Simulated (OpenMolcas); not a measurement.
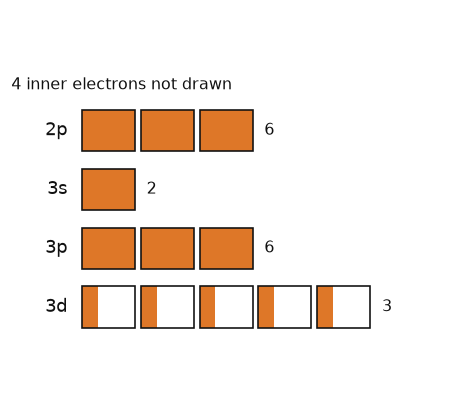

**Figure 1.** The outer shells of the leading configuration of the lowest level: a box for each of the 2l + 1 orbitals, shaded by the share of the shell that is filled, with the electron count at the right.

## Multiconfigurational calculation for V²⁺ (part 1 of 2)

- system: V²⁺, among 3 point charges of −1 e at 1.78 Å, trigonal planar (D3h), whose field is part of the energies.
- method: state-averaged CASSCF, active space 3 electrons in the shell 3d, basis ANO-RCC-VDZP, DKH2 scalar Hamiltonian, spin-orbit coupling by RASSI with atomic mean-field integrals (OpenMolcas)

## Output (extracts)
```
--- SEWARD ---
Basis set label: V.ANO-RCC...5S4P2D1F.

      Electronic valence basis set:
      ------------------
      Associated Effective Charge  23.000000 au
      Associated Actual Charge     23.000000 au
      Nuclear Model: Point charge

      Shell  nPrim  nBasis  Cartesian Spherical Contaminant
         s      21       5        X
         p      15       4        X
         d      10       2                 X
         f       6       1                 X
                  Relativistic Douglas-Kroll-Hess integrals:
                    - DKH order of Hamiltonian: 2
                    - DKH order of Properties : 0
                  Atomic mean-field integrals
--- RASSCF ---
Wave function specifications:
      -----------------------------

      Number of closed shell electrons          18
      Number of electrons in active shells       3
      Max number of holes in RAS1 space          0
      Max nr of electrons in RAS3 space          0
      Number of inactive orbitals                9
      Number of active orbitals                  5
      Number of secondary orbitals              20
      Spin quantum number                      1.5
      State symmetry                             1
Orbital specifications:
      -----------------------

      Symmetry species                           1
                                                 a
      Frozen orbitals                            0
      Inactive orbitals                          9
      Active orbitals                            5
      RAS1 orbitals                              0
      RAS2 orbitals                              5
      RAS3 orbitals                              0
      Secondary orbitals                        20
      Deleted orbitals                           0
      Number of basis functions                 34
      Number of CSFs                            10
      Number of root(s) required                10
      Iter CI   SX   CI       RASSCF       Energy    max ROT     max BLB   max BLB  Level Ln srch  Step   QN
          iter iter root      energy       change     param      element    value   shift minimum  type update
 Nr of preliminary CI iterations:   1
        1   1    7    0  -949.14547509    0.00E+00  -1.11E-01*   8  21 1 -1.35E-01*  0.44   0.00    SX    NO
        2   1    7    0  -949.19173431   -4.63E-02* -5.29E-02    9  22 1  8.17E-02*  0.54   0.00    SX    NO
        3   1    7    0  -949.19677214   -5.04E-03*  3.09E-02   12  15 1 -1.05E-02*  0.51   0.00    SX    NO
        4   1    6    0  -949.19782032   -1.05E-03* -2.05E-02   12  15 1 -6.78E-03*  0.51   0.00    SX    NO
        5   1    6    0  -949.19816185   -3.42E-04* -2.87E-02   12  15 1 -4.35E-03*  0.51   2.50    LS   YES
        6   1    6    0  -949.19835326   -1.91E-04* -7.22E-03    9  22 1 -7.03E-03*  0.50   1.07    QN   YES
        7   1    5    0  -949.19839218   -3.89E-05* -3.03E-03   12  25 1 -8.71E-04*  0.50   1.20    QN   YES
        8   1    5    0  -949.19839948   -7.30E-06* -7.76E-04    8  21 1  2.70E-04*  0.50   1.32    QN   YES
        9   1    5    0  -949.19840020   -7.18E-07*  1.46E-04    9  22 1  1.27E-04*  0.50   1.09    QN   YES
       10   1    4    0  -949.19840023   -3.30E-08*  6.44E-05    9  22 1  3.95E-05   0.50   1.49    QN   YES
       11   1    4    0  -949.19840024   -6.14E-09  -5.89E-06    9  19 1 -4.96E-06   0.50   1.06    QN   YES
      Convergence after 11 iterations
       12   1    4    0  -949.19840024   -9.67E-11  -5.89E-06    7  20 1 -1.51E-06   0.50   1.06    QN   YES
      Natural orbitals and occupation numbers for root  1
      sym 1:   0.500000   0.500000   1.000000   0.500000   0.500000
      Natural orbitals and occupation numbers for root  2
      sym 1:   0.500000   0.500000   1.000000   0.500000   0.500000
      Natural orbitals and occupation numbers for root  3
      sym 1:   0.215046   0.784954   1.000000   0.784954   0.215046
::    RASSCF root number  1 Total energy:   -949.22961721
::    RASSCF root number  2 Total energy:   -949.22955240
::    RASSCF root number  3 Total energy:   -949.22814046
::    RASSCF root number  4 Total energy:   -949.21894428
::    RASSCF root number  5 Total energy:   -949.21894428
::    RASSCF root number  6 Total energy:   -949.21643876
::    RASSCF root number  7 Total energy:   -949.21643876
::    RASSCF root number  8 Total energy:   -949.16466673
::    RASSCF root number  9 Total energy:   -949.13062974
::    RASSCF root number 10 Total energy:   -949.13062974
--- RASSCF ---
Wave function specifications:
      -----------------------------

      Number of closed shell electrons          18
      Number of electrons in active shells       3
      Max number of holes in RAS1 space          0
      Max nr of electrons in RAS3 space          0
      Number of inactive orbitals                9
      Number of active orbitals                  5
      Number of secondary orbitals              20
      Spin quantum number                      0.5
      State symmetry                             1
Orbital specifications:
      -----------------------

      Symmetry species                           1
                                                 a
      Frozen orbitals                            0
      Inactive orbitals                          9
      Active orbitals                            5
      RAS1 orbitals                              0
      RAS2 orbitals                              5
      RAS3 orbitals                              0
      Secondary orbitals                        20
      Deleted orbitals                           0
      Number of basis functions                 34
      Number of CSFs                            40
      Number of root(s) required                40
      Iter CI   SX   CI       RASSCF       Energy    max ROT     max BLB   max BLB  Level Ln srch  Step   QN
          iter iter root      energy       change     param      element    value   shift minimum  type update
 Nr of preliminary CI iterations:   1
        1   1    7    0  -949.10533330    0.00E+00  -1.42E-02   14  27 1 -9.88E-03*  0.49   0.00    SX    NO
        2   1    6    0  -949.10649776   -1.16E-03* -3.36E-03    7  22 1 -1.40E-02*  0.47   0.00    SX    NO
        3   1    6    0  -949.10664445   -1.47E-04* -2.67E-03    8  20 1 -1.66E-03*  0.47   0.00    SX    NO
        4   1    6    0  -949.10667002   -2.56E-05* -1.48E-03    8  20 1 -1.57E-03*  0.47   0.00    SX    NO
        5   1    5    0  -949.10667608   -6.06E-06* -1.52E-03    8  20 1 -4.15E-04*  0.47   2.03    LS   YES
        6   1    5    0  -949.10667818   -2.10E-06* -6.44E-04    7  22 1  7.93E-04*  0.47   1.01    QN   YES
        7   1    5    0  -949.10667875   -5.63E-07* -3.44E-04    7  19 1 -7.49E-05   0.47   1.17    QN   YES
        8   1    4    0  -949.10667887   -1.29E-07* -1.43E-04    8  20 1 -3.68E-05   0.47   1.42    LS   YES
        9   1    5    0  -949.10667889   -1.22E-08*  5.17E-05    8  20 1 -7.36E-05   0.47   1.00    QN   YES
       10   1    4    0  -949.10667889   -7.12E-09   4.17E-05    8  20 1 -1.58E-05   0.47   1.56    QN   YES
      Convergence after 10 iterations
       11   1    4    0  -949.10667890   -1.90E-09   4.17E-05    9  21 1  5.72E-06   0.47   1.56    QN   YES
      Natural orbitals and occupation numbers for root  1
      sym 1:   0.091134   0.946478   0.924776   0.091134   0.946478
      Natural orbitals and occupation numbers for root  2
      sym 1:   0.314604   0.752736   1.276029   0.293366   0.363265
      Natural orbitals and occupation numbers for root  3
      sym 1:   0.315462   0.363265   1.276009   0.292527   0.752736
::    RASSCF root number  1 Total energy:   -949.16750617
::    RASSCF root number  2 Total energy:   -949.16653668
::    RASSCF root number  3 Total energy:   -949.16653668
::    RASSCF root number  4 Total energy:   -949.16386427
::    RASSCF root number  5 Total energy:   -949.16363587
::    RASSCF root number  6 Total energy:   -949.16363587
::    RASSCF root number  7 Total energy:   -949.16283149
::    RASSCF root number  8 Total energy:   -949.16283149
::    RASSCF root number  9 Total energy:   -949.15977057
::    RASSCF root number 10 Total energy:   -949.15969326
::    RASSCF root number 11 Total energy:   -949.15635392
::    RASSCF root number 12 Total energy:   -949.15635392
::    RASSCF root number 13 Total energy:   -949.14940851
::    RASSCF root number 14 Total energy:   -949.14940851
::    RASSCF root number 15 Total energy:   -949.14925426
::    RASSCF root number 16 Total energy:   -949.14925426
::    RASSCF root number 17 Total energy:   -949.13651430
::    RASSCF root number 18 Total energy:   -949.13651430
::    RASSCF root number 19 Total energy:   -949.13344948
::    RASSCF root number 20 Total energy:   -949.13314914
::    RASSCF root number 21 Total energy:   -949.12780374
::    RASSCF root number 22 Total energy:   -949.11621843
::    RASSCF root number 23 Total energy:   -949.11621843
::    RASSCF root number 24 Total energy:   -949.11255356
::    RASSCF root number 25 Total energy:   -949.11094317
::    RASSCF root number 26 Total energy:   -949.11094317
::    RASSCF root number 27 Total energy:   -949.09540826
::    RASSCF root number 28 Total energy:   -949.09540826
::    RASSCF root number 29 Total energy:   -949.06841954
::    RASSCF root number 30 Total energy:   -949.06841954
```

(Continued in part 2.) Outcome of the run: converged.

Run time: the OpenMolcas run behind this took 14 s of wall time on one thread of Intel Xeon Platinum 8375C (Ice Lake). Launch command: `OMP_NUM_THREADS=1 MOLCAS_MEM=1689 MOLCAS_PROJECT=a pymolcas a.inp > a.log`. The host was shared with other jobs.
